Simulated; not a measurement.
# C3H4O: a short trajectory

What does C3H4O do in its first 100 fs with a Langevin thermostat, with the temperature set to 300 K?

The runs use an electronic-structure code, Gaussian basis; revPBE/def2-SVP with D3(BJ) dispersion.

**1. The relaxed structure**

The structure was relaxed beforehand with PBE0-D4/def2-TZVP.

8 atoms, charge 0, spin multiplicity 1.

Atoms are counted from 1 here; the program's logs count them from 0.

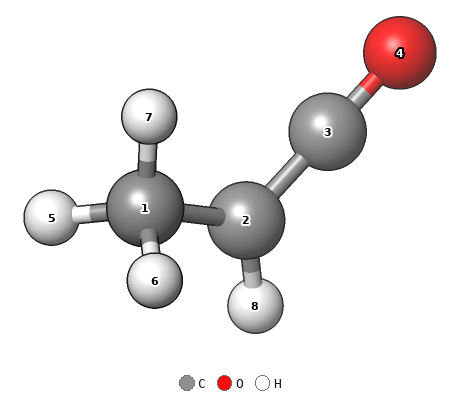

The geometry (carbon grey, oxygen red, hydrogen white); atoms are numbered from 1 in the order of the file.

Coordinates:

```xyz
8
charge 0, multiplicity 1
C    -0.5158    0.7900   -0.1904
C    -0.0756   -0.5710    0.2674
C     1.1342   -1.0348    0.0903
O     2.2082   -1.4443   -0.0679
H    -1.3410    0.7173   -0.9037
H    -0.8538    1.3982    0.6527
H     0.2986    1.3254   -0.6795
H    -0.7627   -1.2379    0.7753
```

**2. The run**

Contents of in.yaml:

```yaml
crystal:
  periodic: [false, false, false]
  atoms:
    - {symbol: C, position_ang: [-0.515833, 0.789992, -0.190394]}
    - {symbol: C, position_ang: [-0.075592, -0.571006, 0.267357]}
    - {symbol: C, position_ang: [1.134170, -1.034836, 0.090305]}
    - {symbol: O, position_ang: [2.208203, -1.444287, -0.067860]}
    - {symbol: H, position_ang: [-1.341007, 0.717275, -0.903696]}
    - {symbol: H, position_ang: [-0.853850, 1.398169, 0.652724]}
    - {symbol: H, position_ang: [0.298582, 1.325414, -0.679528]}
    - {symbol: H, position_ang: [-0.762673, -1.237920, 0.775290]}
basis:
  gaussian: {orbitals: def2-SVP}
hamiltonian: {xc: {name: revPBE}, dispersion: d3bj}
md: {timestep: 2 fs, n_steps: 50, ensemble: nvt_langevin, temperature: 300, initial_velocities: maxwell_boltzmann, friction: 0.01, seed: 983}
```

On the command line:

```bash
$ dft run in.yaml --threads 2 --pin off --events-out ev --progress --plain --max-ram 4352MiB
```

Log:

```text
Functional definition: revPBE
  name "revPBE"
  cite "Zhang & Yang, Phys. Rev. Lett. 80, 890 (1998) doi:10.1103/PhysRevLett.80.890"
  cite "Perdew, Burke & Ernzerhof, Phys. Rev. Lett. 77, 3865 (1996) doi:10.1103/PhysRevLett.77.3865"
  parameter kappa = 1.245
  parameter beta = 0.06672455060314922
  exchange = pbe_x(kappa = kappa, mu = beta*pi^2/3)
  correlation = pbe_c(beta = beta)
849 factors; their error is unknown
mean field evaluation 1: about -5209.1436 eV, gradient 5.7e1 eV
mean field evaluation 2: about -5196.5954 eV, gradient 8.8e1 eV
mean field evaluation 4: about -5216.7827 eV, gradient 1.2e1 eV
mean field evaluation 8: about -5217.0627 eV, gradient 2.4e-1 eV
mean field evaluation 16: about -5217.0268 eV, gradient 5.9e-5 eV
mean field -5217.02682226 eV, -191.7221994903 hartree, gradient 5.9e-5 eV, S^2 0.000000; 0 other end points of the search recorded, 0 dependent functions left out
the calculation of the forces begins
reference -5217.02685441 eV, -191.7222006718 hartree; 15, 15 occupied and 61, 61 virtual orbitals, 849 factors
md step     0: t =     0.00 fs  T =   262.5 K  F+E_penalty+E_count = -5217.35306957 eV  E_kin = 0.271446 eV  (27 SCF iters)
these checks for a lower state are left out or cut short: starts, cluster_reference, orbital_swaps, neighbouring_geometries, increment
849 factors; their error is unknown
mean field -5216.95929233 eV, -191.7197178110 hartree, gradient 2.0e-5 eV, S^2 0.000000; 0 other end points of the search recorded, 0 dependent functions left out
the calculation of the forces begins
reference -5216.95932460 eV, -191.7197189970 hartree; 15, 15 occupied and 61, 61 virtual orbitals, 849 factors
md step     1: t =     2.00 fs  T =   205.0 K  F+E_penalty+E_count = -5217.28485338 eV  E_kin = 0.211939 eV  (31 SCF iters, 3 dispersion substeps)
these checks for a lower state are left out or cut short: starts, cluster_reference, orbital_swaps, neighbouring_geometries, increment
849 factors; their error is unknown
mean field -5216.98321959 eV, -191.7205971216 hartree, gradient 2.4e-5 eV, S^2 0.000000; 0 other end points of the search recorded, 0 dependent functions left out
the calculation of the forces begins
reference -5216.98325196 eV, -191.7205983111 hartree; 15, 15 occupied and 61, 61 virtual orbitals, 849 factors
md step     2: t =     4.00 fs  T =   209.6 K  F+E_penalty+E_count = -5217.30807975 eV  E_kin = 0.216716 eV  (31 SCF iters, 3 dispersion substeps)
[... from here on, the SCF cycles and remarks between the steps are left out ...]
md step     3: t =     6.00 fs  T =   160.0 K  F+E_penalty+E_count = -5217.27534568 eV  E_kin = 0.165469 eV  (32 SCF iters, 3 dispersion substeps)
md step     4: t =     8.00 fs  T =    84.7 K  F+E_penalty+E_count = -5217.19358055 eV  E_kin = 0.087572 eV  (31 SCF iters, 3 dispersion substeps)
md step     5: t =    10.00 fs  T =   133.6 K  F+E_penalty+E_count = -5217.26413291 eV  E_kin = 0.138104 eV  (33 SCF iters, 3 dispersion substeps)
md step     6: t =    12.00 fs  T =   108.5 K  F+E_penalty+E_count = -5217.25035389 eV  E_kin = 0.112173 eV  (33 SCF iters, 3 dispersion substeps)
md step     7: t =    14.00 fs  T =   127.1 K  F+E_penalty+E_count = -5217.26622748 eV  E_kin = 0.131440 eV  (33 SCF iters, 3 dispersion substeps)
md step     8: t =    16.00 fs  T =   131.4 K  F+E_penalty+E_count = -5217.29227511 eV  E_kin = 0.135838 eV  (32 SCF iters, 3 dispersion substeps)
md step     9: t =    18.00 fs  T =   125.6 K  F+E_penalty+E_count = -5217.25175169 eV  E_kin = 0.129926 eV  (32 SCF iters, 3 dispersion substeps)
md step    10: t =    20.00 fs  T =   163.2 K  F+E_penalty+E_count = -5217.30334012 eV  E_kin = 0.168726 eV  (32 SCF iters, 3 dispersion substeps)
md step    11: t =    22.00 fs  T =   173.7 K  F+E_penalty+E_count = -5217.31762936 eV  E_kin = 0.179650 eV  (32 SCF iters, 3 dispersion substeps)
md step    12: t =    24.00 fs  T =   145.8 K  F+E_penalty+E_count = -5217.27501372 eV  E_kin = 0.150723 eV  (31 SCF iters, 3 dispersion substeps)
md step    13: t =    26.00 fs  T =   205.8 K  F+E_penalty+E_count = -5217.33054467 eV  E_kin = 0.212835 eV  (31 SCF iters, 3 dispersion substeps)
md step    14: t =    28.00 fs  T =   158.0 K  F+E_penalty+E_count = -5217.29136729 eV  E_kin = 0.163408 eV  (30 SCF iters, 3 dispersion substeps)
md step    15: t =    30.00 fs  T =   222.0 K  F+E_penalty+E_count = -5217.31327639 eV  E_kin = 0.229541 eV  (31 SCF iters, 3 dispersion substeps)
md step    16: t =    32.00 fs  T =   204.3 K  F+E_penalty+E_count = -5217.27707341 eV  E_kin = 0.211313 eV  (32 SCF iters, 3 dispersion substeps)
md step    17: t =    34.00 fs  T =   168.9 K  F+E_penalty+E_count = -5217.23032145 eV  E_kin = 0.174700 eV  (28 SCF iters, 3 dispersion substeps)
md step    18: t =    36.00 fs  T =   198.3 K  F+E_penalty+E_count = -5217.28735815 eV  E_kin = 0.205020 eV  (31 SCF iters, 3 dispersion substeps)
md step    19: t =    38.00 fs  T =   157.4 K  F+E_penalty+E_count = -5217.24705426 eV  E_kin = 0.162785 eV  (32 SCF iters, 3 dispersion substeps)
md step    20: t =    40.00 fs  T =   199.6 K  F+E_penalty+E_count = -5217.30248412 eV  E_kin = 0.206380 eV  (32 SCF iters, 3 dispersion substeps)
md step    21: t =    42.00 fs  T =   201.7 K  F+E_penalty+E_count = -5217.32314821 eV  E_kin = 0.208619 eV  (31 SCF iters, 3 dispersion substeps)
md step    22: t =    44.00 fs  T =   194.4 K  F+E_penalty+E_count = -5217.29802909 eV  E_kin = 0.201045 eV  (31 SCF iters, 3 dispersion substeps)
md step    23: t =    46.00 fs  T =   211.6 K  F+E_penalty+E_count = -5217.31070327 eV  E_kin = 0.218763 eV  (31 SCF iters, 3 dispersion substeps)
md step    24: t =    48.00 fs  T =   153.2 K  F+E_penalty+E_count = -5217.23285096 eV  E_kin = 0.158438 eV  (32 SCF iters, 3 dispersion substeps)
md step    25: t =    50.00 fs  T =   154.7 K  F+E_penalty+E_count = -5217.25637607 eV  E_kin = 0.160019 eV  (33 SCF iters, 3 dispersion substeps)
md step    26: t =    52.00 fs  T =   207.9 K  F+E_penalty+E_count = -5217.29303098 eV  E_kin = 0.214976 eV  (31 SCF iters, 3 dispersion substeps)
md step    27: t =    54.00 fs  T =   188.6 K  F+E_penalty+E_count = -5217.25070480 eV  E_kin = 0.195073 eV  (31 SCF iters, 3 dispersion substeps)
md step    28: t =    56.00 fs  T =   226.3 K  F+E_penalty+E_count = -5217.30997347 eV  E_kin = 0.233989 eV  (32 SCF iters, 3 dispersion substeps)
md step    29: t =    58.00 fs  T =   199.9 K  F+E_penalty+E_count = -5217.26252839 eV  E_kin = 0.206689 eV  (32 SCF iters, 3 dispersion substeps)
md step    30: t =    60.00 fs  T =   174.1 K  F+E_penalty+E_count = -5217.22877593 eV  E_kin = 0.179991 eV  (30 SCF iters, 3 dispersion substeps)
md step    31: t =    62.00 fs  T =   195.3 K  F+E_penalty+E_count = -5217.28736625 eV  E_kin = 0.201915 eV  (31 SCF iters, 3 dispersion substeps)
md step    32: t =    64.00 fs  T =   230.8 K  F+E_penalty+E_count = -5217.28612085 eV  E_kin = 0.238631 eV  (31 SCF iters, 3 dispersion substeps)
md step    33: t =    66.00 fs  T =   262.2 K  F+E_penalty+E_count = -5217.33546732 eV  E_kin = 0.271116 eV  (30 SCF iters, 3 dispersion substeps)
md step    34: t =    68.00 fs  T =   213.5 K  F+E_penalty+E_count = -5217.27515448 eV  E_kin = 0.220750 eV  (32 SCF iters, 3 dispersion substeps)
md step    35: t =    70.00 fs  T =   176.9 K  F+E_penalty+E_count = -5217.20840590 eV  E_kin = 0.182913 eV  (29 SCF iters, 3 dispersion substeps)
md step    36: t =    72.00 fs  T =   170.2 K  F+E_penalty+E_count = -5217.22877797 eV  E_kin = 0.175998 eV  (31 SCF iters, 3 dispersion substeps)
md step    37: t =    74.00 fs  T =   195.0 K  F+E_penalty+E_count = -5217.24308363 eV  E_kin = 0.201612 eV  (31 SCF iters, 3 dispersion substeps)
md step    38: t =    76.00 fs  T =   238.8 K  F+E_penalty+E_count = -5217.23790905 eV  E_kin = 0.246924 eV  (32 SCF iters, 3 dispersion substeps)
md step    39: t =    78.00 fs  T =   211.3 K  F+E_penalty+E_count = -5217.16776387 eV  E_kin = 0.218504 eV  (30 SCF iters, 3 dispersion substeps)
md step    40: t =    80.00 fs  T =   245.4 K  F+E_penalty+E_count = -5217.22330544 eV  E_kin = 0.253735 eV  (31 SCF iters, 3 dispersion substeps)
md step    41: t =    82.00 fs  T =   280.5 K  F+E_penalty+E_count = -5217.27487318 eV  E_kin = 0.290045 eV  (32 SCF iters, 3 dispersion substeps)
md step    42: t =    84.00 fs  T =   163.2 K  F+E_penalty+E_count = -5217.17383423 eV  E_kin = 0.168749 eV  (32 SCF iters, 3 dispersion substeps)
md step    43: t =    86.00 fs  T =   166.2 K  F+E_penalty+E_count = -5217.21227551 eV  E_kin = 0.171835 eV  (33 SCF iters, 3 dispersion substeps)
md step    44: t =    88.00 fs  T =   202.1 K  F+E_penalty+E_count = -5217.22649580 eV  E_kin = 0.209032 eV  (32 SCF iters, 3 dispersion substeps)
md step    45: t =    90.00 fs  T =   212.4 K  F+E_penalty+E_count = -5217.25814359 eV  E_kin = 0.219611 eV  (31 SCF iters, 3 dispersion substeps)
md step    46: t =    92.00 fs  T =   188.9 K  F+E_penalty+E_count = -5217.27336831 eV  E_kin = 0.195362 eV  (31 SCF iters, 3 dispersion substeps)
md step    47: t =    94.00 fs  T =   107.7 K  F+E_penalty+E_count = -5217.18777810 eV  E_kin = 0.111383 eV  (30 SCF iters, 3 dispersion substeps)
md step    48: t =    96.00 fs  T =   195.9 K  F+E_penalty+E_count = -5217.26223944 eV  E_kin = 0.202597 eV  (32 SCF iters, 3 dispersion substeps)
md step    49: t =    98.00 fs  T =   259.3 K  F+E_penalty+E_count = -5217.31022239 eV  E_kin = 0.268131 eV  (32 SCF iters, 3 dispersion substeps)
these checks for a lower state are left out or cut short: starts, cluster_reference, orbital_swaps, neighbouring_geometries, increment
849 factors; their error is unknown
mean field -5216.92871282 eV, -191.7185940347 hartree, gradient 1.1e-5 eV, S^2 0.000000; 0 other end points of the search recorded, 0 dependent functions left out
the calculation of the forces begins
reference -5216.92874557 eV, -191.7185952386 hartree; 15, 15 occupied and 61, 61 virtual orbitals, 849 factors
849 factors; their error is unknown
mean field evaluation 416: about -5216.9637 eV, gradient 2.5e-1 eV
mean field -5216.92871282 eV, -191.7185940347 hartree, gradient 2.1e-5 eV, S^2 0.000000; 1 other end points of the search recorded, 0 dependent functions left out
the calculation of the forces begins
reference -5216.92874557 eV, -191.7185952386 hartree; 15, 15 occupied and 61, 61 virtual orbitals, 849 factors
md step    50: t =   100.00 fs  T =   185.3 K  F+E_penalty+E_count = -5217.24955135 eV  E_kin = 0.191567 eV  (28 SCF iters, 3 dispersion substeps)
Total energy: -5217.24958411 eV, -191.7303858374 hartree
Atom 0 at    -0.495577     1.105573    -0.201571 Å, force     1.966072    -0.464699     0.701054 eV/Å
Atom 1 at    -0.156095    -0.399706    -0.189948 Å, force    -1.217261     2.145002    -0.378077 eV/Å
Atom 2 at     0.993211    -0.962374     0.021469 Å, force     2.763926    -2.158647     0.325768 eV/Å
Atom 3 at     1.995504    -1.605389     0.176876 Å, force    -1.160496     1.114258    -0.087179 eV/Å
Atom 4 at    -1.236006     1.313366    -0.960570 Å, force    -0.463129     0.315965    -0.675391 eV/Å
Atom 5 at    -0.886892     1.383287     0.781357 Å, force    -0.460380     0.220764     0.428738 eV/Å
Atom 6 at     0.441740     1.745935    -0.320534 Å, force    -0.855502    -0.547069    -0.228616 eV/Å
Atom 7 at    -0.956374    -1.082849    -0.434234 Å, force    -0.573230    -0.625573    -0.086298 eV/Å
Dipole moment:    -0.324675     0.236568    -0.052778 e Å
```

Wall time 39 s (2 threads of Arm Neoverse V2, shared host).

**3. The trajectory**

Every 4 steps, with energies from the start:

| time (fs) | T (K) | potential (meV) | C1–H7 (Å) |
| --- | --- | --- | --- |
| 0.0 | 262 | 0.0 | 1.091 |
| 8.0 | 85 | 159.5 | 1.160 |
| 16.0 | 131 | 60.8 | 1.143 |
| 24.0 | 146 | 78.1 | 1.063 |
| 32.0 | 204 | 76.0 | 1.069 |
| 40.0 | 200 | 50.6 | 1.132 |
| 48.0 | 153 | 120.2 | 1.158 |
| 56.0 | 226 | 43.1 | 1.107 |
| 64.0 | 231 | 66.9 | 1.068 |
| 72.0 | 170 | 124.3 | 1.127 |
| 80.0 | 245 | 129.8 | 1.143 |
| 88.0 | 202 | 126.6 | 1.131 |
| 96.0 | 196 | 90.8 | 1.091 |

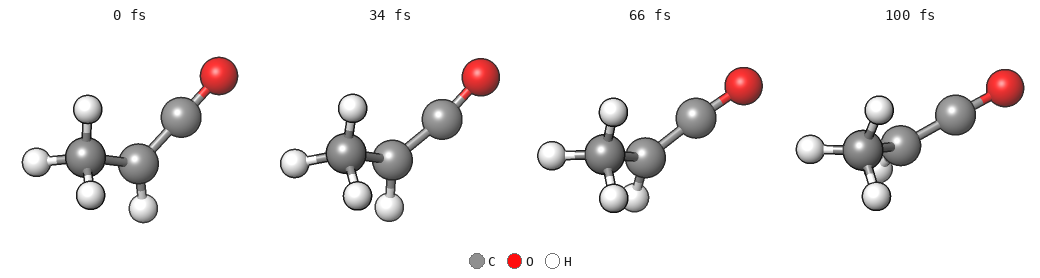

Four frames; sticks are those of the first frame.

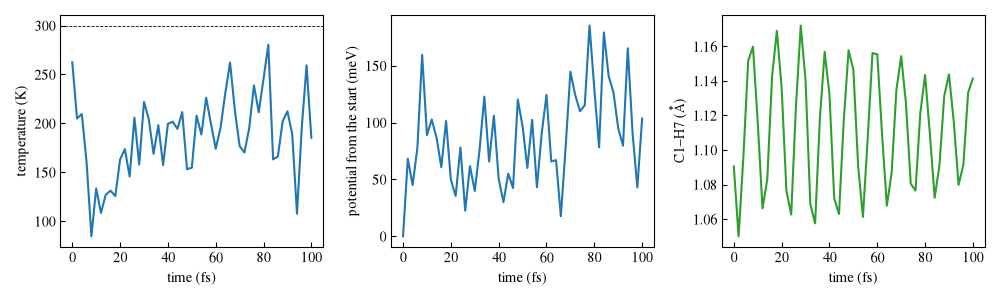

Temperature (the set value dashed), potential energy and the bond that swings most.

Positions (Å) and forces (eV/Å) at 100.0 fs:

```xyz
8

C    -0.496    1.106   -0.202    1.966   -0.465    0.701
C    -0.156   -0.400   -0.190   -1.217    2.145   -0.378
C     0.993   -0.962    0.021    2.764   -2.159    0.326
O     1.996   -1.605    0.177   -1.160    1.114   -0.087
H    -1.236    1.313   -0.961   -0.463    0.316   -0.675
H    -0.887    1.383    0.781   -0.460    0.221    0.429
H     0.442    1.746   -0.321   -0.856   -0.547   -0.229
H    -0.956   -1.083   -0.434   -0.573   -0.626   -0.086
```

**4. What came out**

| quantity | value |
| --- | --- |
| length | 50 steps of 2.0 fs |
| temperature, first and last frame | 262, 185 K |
| temperature, second half | mean 202 K, from 108 to 280 K |
| swing of the potential | 185 meV |
| range of C1–H7 | 1.050 to 1.172 Å |

**Reading.** From 262 K at the start the temperature swings between 85 and 280 K: with 8 atoms there is no steady value. The first value differs from the one set because the log counts other degrees of freedom than the draw of velocities did. C1–H7 swings most, by 0.12 Å; no bond breaks. A run of 100 fs gives no averages.
